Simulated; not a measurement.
# Thermal expansion of InPd

InPd in the cubic space group Pm3̄m, a = 3.247 Å. Computed with PBEsol phonons from the program in the quasi-harmonic approximation.

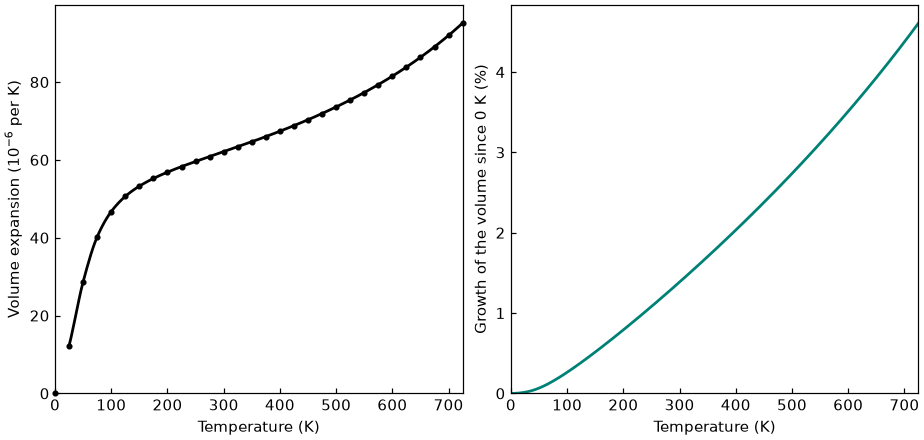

At 300 K the volume grows by 62.1 × 10⁻⁶ per kelvin, which is 20.7 × 10⁻⁶ for a length. From 0 to 725 K the volume grows by 4.61 % in all. These are quasi-harmonic values: phonons at several volumes, no other anharmonic effects.

Cost of the run (DFPT phonons, PBEsol, InPd, 2 atoms, k-mesh 16×16×16, cutoff 420 eV, q-mesh 4×4×4): 8.6 min of wall time on 4 threads of Arm Neoverse V2, shared host.
